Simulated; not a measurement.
EuPd₂

Input file:

```
crystal:
  lattice:
    - [-1.980275, 1.980275, 4.622701]
    - [1.980275, -1.980275, 4.622701]
    - [1.980275, 1.980275, -4.622701]
  atoms:
    - { symbol: Eu, position: [0.0, 0.0, 0.0], spin: 8.5 }
    - { symbol: Pd, position: [0.25, 0.75, 0.5] }
    - { symbol: Pd, position: [0.75, 0.25, 0.5] }
hamiltonian:
  xc: pbe
  pseudopotentials: { kind: paw }
magnetization:
  spin_polarized: true
kpoints:
  mp_grid: { grid: [9, 9, 9] }
scf:
  occupations: { method: fermi_dirac, width: 0.05 }
output:
  forces: true
  stress: true
  eigenvalues: true
  write_density: true
  write_potential: true
  elf: true
  volumetric_format: npy
```

Command:

```sh
dft run input.yaml --threads 2 --pin off --max-ram 5120MiB --backend cpu --events-out ev --progress --plain --runs-dir out
```

Below, planes, directions and counts refer to the conventional cell (a = 3.96 Å, b = 3.96 Å, c = 9.25 Å, α = 90.00°, β = 90.00°, γ = 90.00°).

Space group I4/mmm; a structure from a database of computed crystals, not necessarily the ambient phase; computed pressure about −2 GPa in this cell; no Hubbard U on the f states and no spin–orbit coupling; spin-polarised.

Computed with Kohn-Sham DFT of a periodic cell, PBE, built-in PAW.

The density is the valence pseudo-density of a PAW calculation; it isn't the true density close to the nuclei.

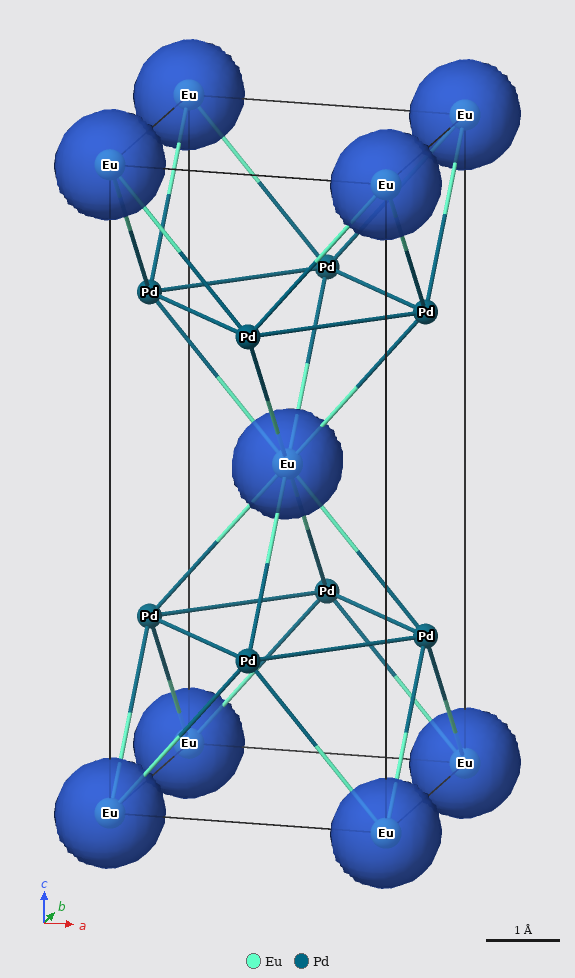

Figure 1. Isosurface of the magnetisation density (up minus down) at +0.6 e/Å³ (blue), seen slightly off an axis. Sticks mark near contacts.

Q: Describe the spin distribution.

A: The spin density sits on Eu: +6.7 μB (×2) in one cell of 6 atoms: parallel moments, as they must be, since the calculation's own cell holds one magnetic site. The cell of the calculation (3 atoms) carries 6.8 μB of net spin moment.

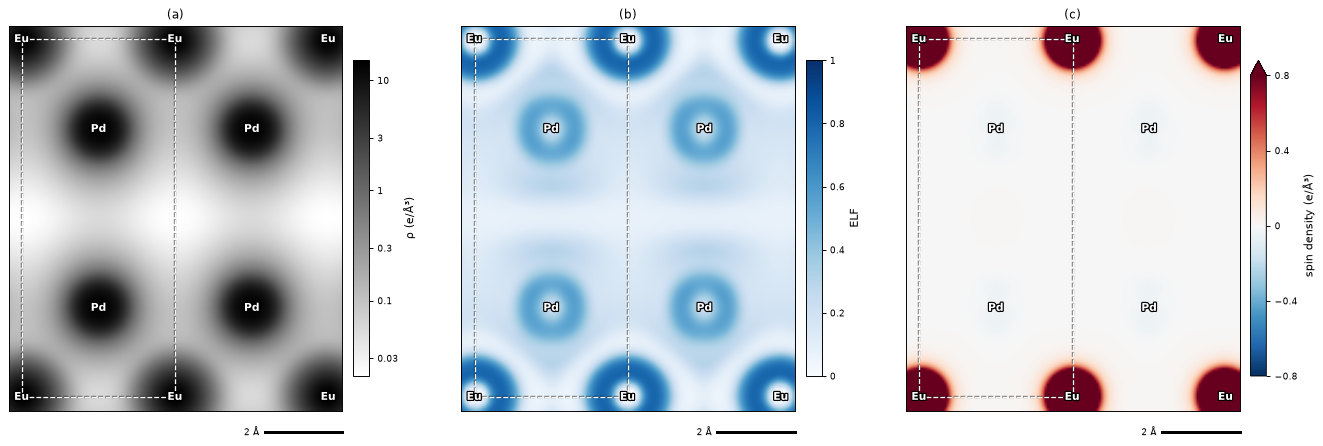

Figure 2. (a) valence pseudo-density; (b) electron localisation function; (c) spin density (up minus down) on the (010) plane of the conventional cell.

Q: What do the fields say about this system?

A: Atoms in the plane: Eu and Pd.
Eu–Pd (3.04 Å): ρ is about 0.19 e/Å³ halfway; the ELF is about 0.15 at the midpoint (no localised pair shows between them).
Between the atoms the lowest density in this plane is 0.02 e/Å³.
The features right at Eu and Pd lie inside the PAW spheres, where the map follows smoothed inner orbitals and isn't to be read closely.

Q: Does the calculation make it a metal, or give it a gap?

A: It is gapless in this calculation (a metal or semimetal).

The PBE single point behind this (3 atoms in its input) took 19 s of wall time on 2 threads of Arm Neoverse V2, with a peak memory of 0.64 GiB. The host was shared with other jobs. The program was a development build.
